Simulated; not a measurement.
# BN (P6_3mc): cell relaxations under several functionals, by script

A script is to give cell relaxations under several functionals; the system is BN (P6_3mc).

The COD entry's cell or inner coordinates are ideal or old and differ from later refinements, so a difference from it is no clean test against experiment.

Program: an electronic-structure code, driven from Python. The levels of theory stand in the script. These are calculated values, not measurements.

**Experimental background.**

Q: What are the lattice constants?
A: High-resolution electron microscopy of a relaxed epitaxial film on c-plane sapphire gives approximately a = 2.58 Å and c = 4.29 Å [2]. The c value is unusually long, as bulk samples usually give about 4.2 Å. Zero-point motion lengthens both constants by roughly 0.01 Å over a static calculation, but it is present in film and bulk alike and so doesn't explain the excess.

Q: How stiff is it?
A: A Young's modulus of about 860 GPa is quoted from earlier work on a millimetre-size bulk crystal of 98% purity [2]. Nanoindentation of the sapphire-supported film along [0001], to a depth of only 15 nm, gives 339 GPa [2]. The film value lies even below the modulus of sapphire, roughly 400 GPa, so the substrate alone can't explain it; defects in the film may contribute. The bulk value is the better one for comparison with a perfect crystal.

Q: When does hexagonal BN transform?
A: On compression at room temperature, a Raman frequency drops abruptly near 13 GPa, with small hysteresis [1]. The authors believe that the new phase is wurtzite, citing earlier x-ray work and calculations [1]. This onset need not match a computed enthalpy crossing.

Q: How does the Raman mode then shift?
A: It rises by about 3.8 cm⁻¹/GPa above the transition [1].

Sources

[1] "Comparative High Pressure Raman Study of Boron Nitride Nanotubes and Hexagonal Boron Nitride" (2006, arXiv:cond-mat/0603223)
[2] "Chemically stabilized epitaxial wurtzite-BN thin film" (2018, arXiv:1801.09329)

This is context; the session makes no direct comparison.

## (1) Starting point

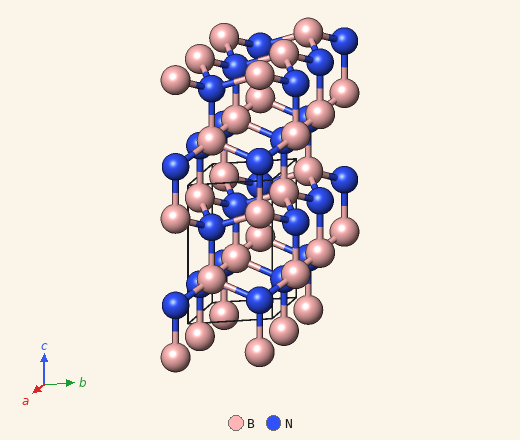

The starting structure, viewed slightly off an axis; boron pink, nitrogen blue. 3×2×2 cells are drawn. Atoms on cell faces are repeated.

The script holds or builds the structure itself.

## (2) The code

The input, run_lattice.py:

```python
'''Relaxed cell of BN under several functionals.'''

import dft as az
import numpy as np

def edges_and_angles(cell):
    cell = np.asarray(cell)
    a, b, c = np.linalg.norm(cell, axis=1)
    cosines = cell[1] @ cell[2] / (b * c), cell[0] @ cell[2] / (a * c), cell[0] @ cell[1] / (a * b)
    return (a, b, c, *np.degrees(np.arccos(cosines)))

bn = (
    az.Lattice.of((2.536, 0.0, 0.0), (-1.268, 2.19624, 0.0), (0.0, 0.0, 4.199))
    .atom('B', (2 / 3, 1 / 3, 0.0))
    .atom('B', (1 / 3, 2 / 3, 0.5))
    .atom('N', (2 / 3, 1 / 3, 0.375))
    .atom('N', (1 / 3, 2 / 3, 0.875))
)

setup = bn.calculation().occupations('Fixed').kpoints(12, 12, 6).relax(cell=True, max_steps=60)

levels = [('revpbe', 'd3bj'), ('r2scan', 'd4'), ('lda', 'none'), ('r2scan', 'none')]
print('level            a       b       c    alpha   beta  gamma  V/atom  steps')
for name, dispersion in levels:
    seen = []
    run = setup.functional(name, dispersion=dispersion).session().plan()
    out = run.execute(on_event=lambda e: seen.append(e) if e['event'] == 'relax_step' else None)
    cell = out.lattice.cell_ang
    label = name if dispersion == 'none' else f'{name}+{dispersion}'
    print('{:13s} {:7.4f} {:7.4f} {:7.4f} {:6.2f} {:6.2f} {:6.2f}'.format(label, *edges_and_angles(cell)), f'{abs(np.linalg.det(cell)) / len(out.lattice.sites):7.3f} {len(seen):5d}')
```

## (3) The calls as engine input

The engine receives this input (first run):

```yaml
crystal:
  lattice:
    - [2.536, 0.0, 0.0]
    - [-1.268, 2.19624, 0.0]
    - [0.0, 0.0, 4.199]
  atoms:
    - { symbol: B, position: [0.6666666666666666, 0.3333333333333333, 0.0] }
    - { symbol: B, position: [0.3333333333333333, 0.6666666666666666, 0.5] }
    - { symbol: "N", position: [0.6666666666666666, 0.3333333333333333, 0.375] }
    - { symbol: "N", position: [0.3333333333333333, 0.6666666666666666, 0.875] }
kpoints:
  mp_grid:
    grid: [12, 12, 6]
hamiltonian:
  xc: revpbe
  dispersion: d3bj
scf:
  occupations:
    method: fixed
relax:
  max_steps: 60
  cell: {}
```

## (4) The run

Started as:

```sh
python run_lattice.py
```

The log of the run:

```text
level            a       b       c    alpha   beta  gamma  V/atom  steps
DeckWarning: basis.ecutwfc = 420 eV, auto-derived from the records' recommended cutoffs: set by B (normal level)
revpbe+d3bj    2.5382  2.5382  4.1976  90.00  90.00 120.00   5.855     7
DeckWarning: basis.ecutwfc = 500 eV, auto-derived from the records' recommended cutoffs: set by B (their level for a meta-GGA)
r2scan+d4      2.5391  2.5391  4.1998  90.00  90.00 120.00   5.862     6
lda            2.5232  2.5232  4.1751  90.00  90.00 120.00   5.755     8
r2scan         2.5440  2.5440  4.2079  90.00  90.00 120.00   5.896     5
```

(Warnings from the package without file and line.)

Run time: 76 s. Hardware: 1 thread of Arm Neoverse V1, shared host; peak memory 0.47 GiB.

## (5) What each run gave

One row for each of the 4 runs:

```csv
run,functional,dispersion,energy (eV/atom),final volume (Å³/atom),pressure (GPa),gap on the mesh (eV),SCF cycles in all,CPU time (s)
1,revpbe,d3bj,-272.4546,5.85,0.00,5.24,27,11
2,r2scan,d4,-272.0822,5.86,0.00,5.74,21,32
3,lda,none,-263.2164,5.76,-0.01,4.93,33,13
4,r2scan,none,-271.9840,5.90,-0.03,5.76,21,19
```

Totals under unlike functionals or potentials can't be compared directly.

## (6) How the relaxation of run 1 went

Step by step:

```
step  E - E(step 1) (eV/cell)  largest force component (eV/Å)  pressure (GPa)  volume (Å³)
   1                   0.0000                          0.0557            0.56        23.39
   2                   0.0000                          0.0450            0.24        23.41
   3                   0.0000                          0.0092           -0.10        23.43
   4                  -0.0001                          0.0011            0.00        23.42
   5                  -0.0002                          0.0012            0.01        23.42
   6                  -0.0002                          0.0002            0.00        23.42
   7                  -0.0002                          0.0002            0.00        23.42
```

Step 1 is the start. Steps 5, 7 each repeat the geometry before them on a plane-wave basis chosen anew, so the energy can jump there without any move.

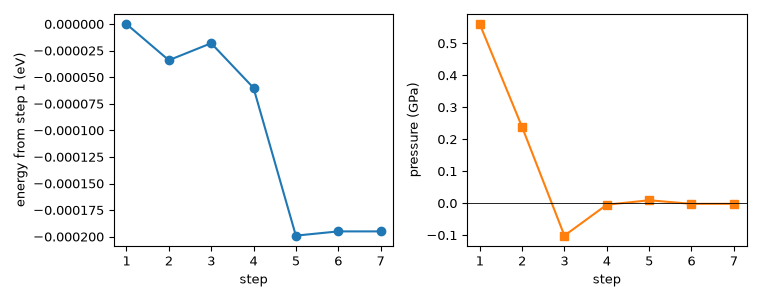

Energy and pressure along the relaxation.

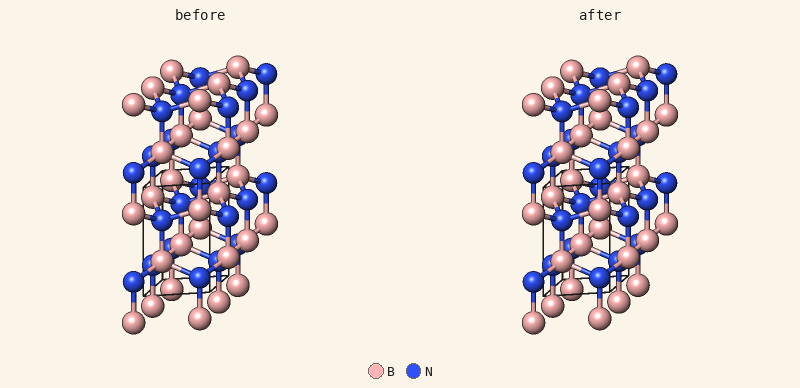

The structure before (left) and after (right) the relaxation, drawn at the same scale. The change is too small to see at this scale.

|  | before | after | change |
| --- | --- | --- | --- |
| a (Å) | 2.536 | 2.538 | +0.1 % |
| b (Å) | 2.536 | 2.538 | +0.1 % |
| c (Å) | 4.199 | 4.198 | 0.0 % |
| volume (Å³/atom) | 5.85 | 5.85 | +0.1 % |
| shortest distance (Å) | 1.555 | 1.557 | +0.1 % |
| space group (0.01 Å) | P6_3mc | P6_3mc | same |

Forces and stress were held to the start's 12 operations: a distortion of lower symmetry was not tested.

## (7) How the relaxation of run 4 went

Relaxation path:

| step | energy from step 1 (eV/cell) | largest force component (eV/Å) | pressure (GPa) | volume (Å³) |
| --- | --- | --- | --- | --- |
| 1 | 0.0000 | 0.0467 | 3.34 | 23.39 |
| 2 | -0.0017 | 0.0369 | 1.37 | 23.50 |
| 3 | -0.0021 | 0.0116 | -0.01 | 23.58 |
| 4 | -0.0021 | 0.0079 | -0.03 | 23.59 |
| 5 | -0.0022 | 0.0079 | -0.03 | 23.59 |

Step 1 is the start. Step 5 repeats the geometry before it on a plane-wave basis chosen anew for that cell, so its energy need not be comparable with the rows above.

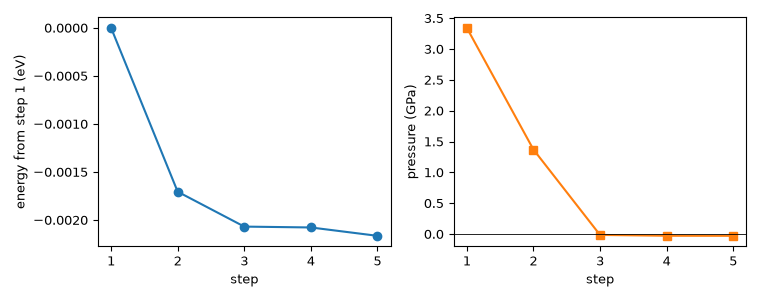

Energy and pressure along the relaxation.

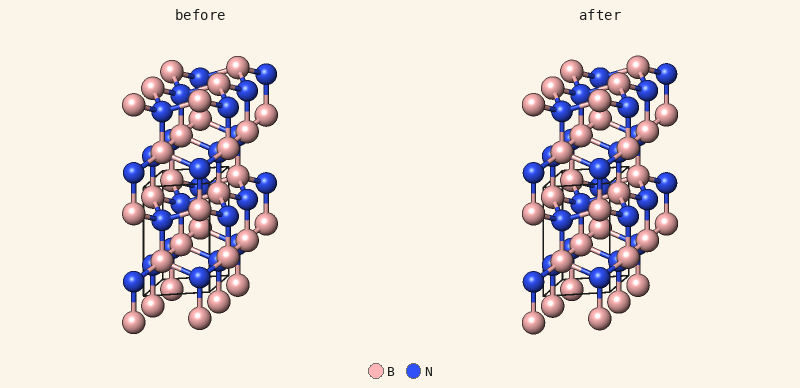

Before and after, at one scale. The change is too small to see at this scale.

|  | before | after | change |
| --- | --- | --- | --- |
| a (Å) | 2.536 | 2.544 | +0.3 % |
| b (Å) | 2.536 | 2.544 | +0.3 % |
| c (Å) | 4.199 | 4.208 | +0.2 % |
| volume (Å³/atom) | 5.85 | 5.90 | +0.8 % |
| shortest distance (Å) | 1.555 | 1.561 | +0.3 % |
| space group (0.01 Å) | P6_3mc | P6_3mc | same |

The run keeps the 12 symmetry operations of the start, so it could not have lowered the symmetry.

## (8) Results

| quantity | value |
| --- | --- |
| runs compared | 4 |
| relaxed volume | 5.76 (lda) to 5.90 Å³/atom (r2scan) |
| gap on the mesh | 4.93 (run 3) to 5.76 eV (run 4) |

**Reading.** From smallest to largest: LDA (5.76 Å³ an atom, -1.6 % against the start), revPBE+D3BJ (5.85 Å³ an atom, +0.1 % against the start), r2SCAN+D4 (5.86 Å³ an atom, +0.3 % against the start) and r2SCAN (5.90 Å³ an atom, +0.8 % against the start). The spread is 2.5 % in volume. In run 1, the volume grew by 0.1 % over 4 moves, and the space group stayed P6_3mc. In run 4, the volume grew by 0.8 % over 3 moves, and the space group stayed P6_3mc. Of the deposited cell: the entry's cell lengths or inner coordinates differ somewhat from later room-temperature determinations.
